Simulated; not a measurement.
# O: a single-point run

Wanted: a converged single-point run for O, and a check of what comes out. The structure is shown as the input types it.

Program: an electronic-structure code. Level of theory: density functional or hybrid calculation with the settings of its input, plane waves (as first typed). These are calculated values, not measurements.

## 1. Starting point

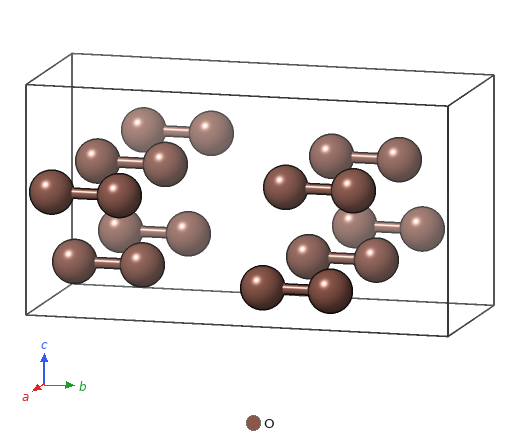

Start, viewed slightly off an axis; oxygen brown. 2×1×1 cells are drawn. Atoms on the faces are drawn again on the opposite ones. The cell drawn here is the conventional one, which holds 2 of the cells typed in the input.

Structure file:

```
CELL_PARAMETERS angstrom
4.04225 0.00000 -0.05113
0.00000 4.02616 0.00000
-1.06459 0.00000 2.79144
ATOMIC_POSITIONS crystal
O 0.33986 0.68420 0.67023
O 0.66014 0.68420 0.82977
O 0.66014 0.31580 0.32977
O 0.33986 0.31580 0.17023
```

## 2. The calculation

input.yaml

```yaml
crystal:
  lattice:
    - [4.0422515653, 0.0, -0.0511313397]
    - [0.0, 4.0261632083, 0.0]
    - [-1.0645947909, 0.0, 2.7914438857]
  atoms:
    - { symbol: O, position: [0.3398634887, 0.6842025571, 0.6702336616] }
    - { symbol: O, position: [0.6601365113, 0.6842025571, 0.8297663384] }
    - { symbol: O, position: [0.6601365113, 0.3157974429, 0.3297663384] }
    - { symbol: O, position: [0.3398634887, 0.3157974429, 0.1702336616] }
kpoints:
  mp_grid: { grid: [6, 4, 6] }
hamiltonian:
  xc: r2scan
scf:
  occupations: { method: fixed }
  n_extra_bands: 5
  max_iter: 1
output:
  forces: true
  stress: true
  eigenvalues: true
```

Launch:

```bash
$ dft run input.yaml --threads 4 --pin off --max-ram 4608MiB --backend cpu --events-out ev --progress --plain --runs-dir out
```

What happens when this is run?

After 1 cycle the loop was ended unconverged. The density residual dr2 stood at 0.0587 eV (threshold 1.0e-7). The test that failed last is that of the tau residual, at 0.359. Nothing that it prints is a result.

Look at the input: scf.max_iter is 1. The cap on SCF cycles is too low for this system: the loop was cut off before the input and output densities agreed.

What to do: delete scf.max_iter (the default then holds).

Run time: the run behind this (4 atoms in its input, one SCF iteration) lasted 0.56 s of wall time on 4 threads of Intel Xeon Platinum 8488C (Sapphire Rapids), with a peak memory of 0.4 GiB. The host was shared with other jobs. The program was a development build.
